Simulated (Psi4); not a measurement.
# HBS (hydrogen boron sulfide): wB97X/def2-TZVPPD

What is the energy change on altering one bond length of HBS (hydrogen boron sulfide) at wB97X/def2-TZVPPD? 

The results are computed with Psi4 1.11.

**Experimental background.**

From NIST CCCBDB, for the gas: dipole moment 1.3 D.

The results are compared with them further down.

## Step 1: The molecule

The species is HBS (3 atoms), meant as a singlet with charge 0. As SMILES, `B=S`. Geometry: relaxed at PBE0-D4/def2-TZVP.

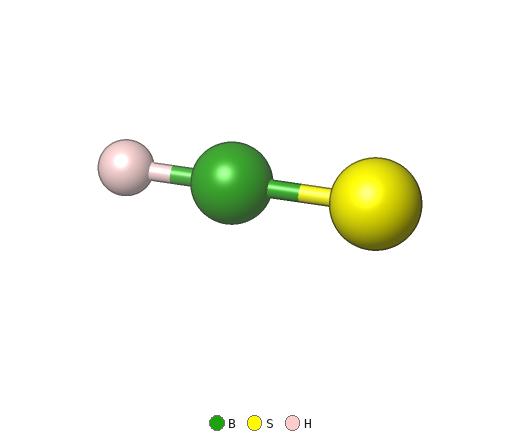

The structure, seen from a chosen angle (boron green, sulfur yellow, hydrogen pink).

## Step 2: A single-point energy at wB97X/def2-TZVPPD

File run.py:

```python
import psi4

psi4.set_memory('2200 MB')
psi4.set_num_threads(1)
psi4.core.set_output_file('bhs.out', False)

molecule = psi4.geometry("""
B     -0.038660    -0.014560     0.134750
S      0.399170     0.147640    -1.393290
H     -0.360510    -0.133080     1.258530
symmetry c1
""")

options = {'basis': 'def2-TZVPPD', 'puream': True, 'e_convergence': 1e-09, 'd_convergence': 1e-08, 'scf_type': 'pk', 'dft_radial_points': 99, 'dft_spherical_points': 590}
psi4.set_options(options)

E = psi4.energy('WB97X')
print(f'total energy {E:.8f} hartree = {E * 27.211386:.5f} eV')
for k, v in sorted(psi4.core.scalar_variables().items()):
    print(f'{k:45s} {v:18.10f}')
```

On the command line:

```sh
$ python run.py
```

bhs.out:

```text
[...]
  Running in c1 symmetry.
[...]
  Nuclear repulsion =   31.801084826958359
[...]
  Multiplicity = 1
[...]
  Nalpha       = 11
  Nbeta        = 11
[...]
    Number of basis functions: 105
[...]
   @RKS iter   1:  -423.62323761481781   -5.97410e-01   3.48705e-03 ADIIS/DIIS
[...]
   @RKS iter  10:  -423.65669711694113   -4.83169e-12   3.51715e-09 DIIS
[...]
    Orbital Energies [Eh]
    ---------------------
    Doubly Occupied:
       1A    -88.832579     2A     -8.024014     3A     -6.903719
       4A     -5.981721     5A     -5.981321     6A     -5.981321
       7A     -0.857038     8A     -0.599731     9A     -0.486304
      10A     -0.398892    11A     -0.398892
[...]
  @RKS Final Energy:  -423.65669711694113
   => Energetics <=
    Nuclear Repulsion Energy =             31.8010848269583590
    One-Electron Energy =                -646.7202063908047194
    Two-Electron Energy =                 213.8055642758876900
    DFT Exchange-Correlation Energy =     -22.5431398289824934
    Empirical Dispersion Energy =           0.0000000000000000
    VV10 Nonlocal Energy =                  0.0000000000000000
    Total Energy =                       -423.6566971169411318
[...]
 Multipole Moments:
 ------------------------------------------------------------------------------------
     Multipole            Electronic (a.u.)      Nuclear  (a.u.)        Total (a.u.)
 ------------------------------------------------------------------------------------
 L = 1.  Multiply by 2.5417464519 to convert [e a0] to [Debye]
 Dipole X            :          0.4382687           -1.0652455           -0.6269769
 Dipole Y            :          0.0447820           -0.1098397           -0.0650577
 Dipole Z            :          0.0000000            0.0000000            0.0000000
 Magnitude           :                                                    0.6303431
[...]
```

Standard output:

```text
total energy -423.65669712 hartree = -11528.28592 eV
CURRENT ENERGY                                   -423.6566971169
CURRENT REFERENCE ENERGY                         -423.6566971169
DD SOLVATION ENERGY                                 0.0000000000
DFT FUNCTIONAL TOTAL ENERGY                      -423.6566971169
DFT TOTAL ENERGY                                 -423.6566971169
DFT VV10 ENERGY                                     0.0000000000
DFT XC ENERGY                                     -22.5431398290
GRID ELECTRONS ALPHA                               10.9999999765
GRID ELECTRONS BETA                                10.9999999765
GRID ELECTRONS TOTAL                               21.9999999531
NUCLEAR REPULSION ENERGY                           31.8010848270
ONE-ELECTRON ENERGY                              -646.7202063908
PCM POLARIZATION ENERGY                             0.0000000000
PE ENERGY                                           0.0000000000
SCF ITERATION ENERGY                             -423.6566971169
SCF ITERATIONS                                     10.0000000000
SCF TOTAL ENERGY                                 -423.6566971169
TWO-ELECTRON ENERGY                               213.8055642759
XC GRID RADIAL POINTS                              99.0000000000
XC GRID SPHERICAL POINTS                          590.0000000000
XC GRID TOTAL POINTS                           170924.0000000000
```

Wall time 8.1 s (1 thread of Intel Xeon 6975P-C (Granite Rapids), shared host); peak memory 1 GiB.

## Step 3: The distorted shape

File job.json:

```json
{
  "schema_name": "qcschema_input",
  "schema_version": 1,
  "molecule": {
    "schema_name": "qcschema_molecule",
    "schema_version": 2,
    "symbols": ["B", "S", "H"],
    "geometry": [0.01817539, 0.00608114, -0.06391054, 0.84555418, 0.31259472, -2.95148765, -0.68126517, -0.25148475, 2.37827702],
    "molecular_charge": 0,
    "molecular_multiplicity": 1,
    "fix_symmetry": "c1",
    "fix_com": true,
    "fix_orientation": true
  },
  "driver": "energy",
  "model": {
    "method": "wb97x",
    "basis": "def2-TZVPPD"
  },
  "keywords": {
    "reference": "rks",
    "puream": true,
    "e_convergence": 1e-09,
    "d_convergence": 1e-08,
    "scf_type": "pk",
    "dft_radial_points": 99,
    "dft_spherical_points": 590,
    "scf_properties": ["LOWDIN_CHARGES", "MAYER_INDICES", "QUADRUPOLE"]
  }
}
```

On the command line:

```sh
$ psi4 --qcschema job.json -n 1 --memory 2200MB
```

stdout:

```text
[...]
  Running in c1 symmetry.
[...]
  Nuclear repulsion =   31.324854790395655
[...]
  Multiplicity = 1
[...]
  Nalpha       = 11
  Nbeta        = 11
[...]
    Number of basis functions: 105
[...]
   @RKS iter   1:  -423.60932311689123   -6.10680e-01   3.55239e-03 DIIS/ADIIS
[...]
   @RKS iter  10:  -423.64485085953754   -4.03588e-12   3.34809e-09 DIIS
[...]
    Orbital Energies [Eh]
    ---------------------
    Doubly Occupied:
       1A    -88.834762     2A     -8.026161     3A     -6.919728
       4A     -5.983982     5A     -5.983410     6A     -5.983410
       7A     -0.859441     8A     -0.571953     9A     -0.481671
      10A     -0.400664    11A     -0.400664
[...]
  @RKS Final Energy:  -423.64485085953754
   => Energetics <=
    Nuclear Repulsion Energy =             31.3248547903956549
    One-Electron Energy =                -645.7657196480347466
    Two-Electron Energy =                 213.3036336559900974
    DFT Exchange-Correlation Energy =     -22.5076196578885543
    Empirical Dispersion Energy =           0.0000000000000000
    VV10 Nonlocal Energy =                  0.0000000000000000
    Total Energy =                       -423.6448508595375415
[...]
 Multipole Moments:
 ------------------------------------------------------------------------------------
     Multipole            Electronic (a.u.)      Nuclear  (a.u.)        Total (a.u.)
 ------------------------------------------------------------------------------------
 L = 1.  Multiply by 2.5417464519 to convert [e a0] to [Debye]
 Dipole X            :        -13.1030109           12.9384787           -0.1645322
 Dipole Y            :         -4.8413606            4.7804365           -0.0609242
 Dipole Z            :         45.7393214          -45.1650781            0.5742433
 Magnitude           :                                                    0.6004481
 L = 2.  Multiply by 1.3450342976 to convert [e a0^2] to [Debye ang]
 Quadrupole XX       :        -26.7489917           11.9051639          -14.8438278
 Quadrupole XY       :         -4.3901869            4.4009328            0.0107459
[...]
```

The result, in JSON:

```text
{
 "driver": "energy",
 "model": {
  "method": "wb97x",
  "basis": "def2-TZVPPD"
 },
 "success": true,
 "return_result": -423.64485085953754,
 "properties": {
  "calcinfo_nbasis": 105,
  "calcinfo_nmo": 105,
  "calcinfo_nalpha": 11,
  "calcinfo_nbeta": 11,
  "calcinfo_natom": 3,
  "nuclear_repulsion_energy": 31.324854790395655,
  "return_energy": -423.64485085953754,
  "scf_one_electron_energy": -645.7657196480347,
  "scf_two_electron_energy": 213.3036336559901,
  "scf_xc_energy": -22.507619657888554,
  "scf_dipole_moment": [-0.16453220317747608, -0.06092416784190213, 0.5742432983680885],
  "scf_total_energy": -423.64485085953754,
  "scf_iterations": 10
 }
}
```

Wall time 8.1 s (1 thread of Intel Xeon 6975P-C (Granite Rapids), shared host); peak memory 1 GiB.

## Step 4: What came out

Level: wB97X/def2-TZVPPD.

| quantity | value |
| --- | --- |
| first shape: total energy | -423.65670 Eh |
| first shape: dipole moment | 1.60 D |
| first shape: HOMO energy | -10.85 eV |
| first shape: LUMO energy | 0.90 eV |
| first shape: HOMO–LUMO gap | 11.76 eV |
| distorted shape: total energy | -423.64485 Eh |
| distorted shape: dipole moment | 1.53 D |
| distorted shape: HOMO energy | -10.90 eV |
| distorted shape: LUMO energy | 0.88 eV |
| distorted shape: HOMO–LUMO gap | 11.79 eV |
| energy change with the B1–H3 bond stretched from 1.175 to 1.351 Å | 0.322 eV |

**Reading.** With the B1–H3 bond stretched from 1.175 to 1.351 Å the energy rises by 0.32 eV (7.4 kcal/mol). The first shape isn't relaxed at this level, so the change isn't measured from a minimum. The measured dipole moment is 1.30 D (NIST CCCBDB); the computed value is 0.30 D (23 %) too high.
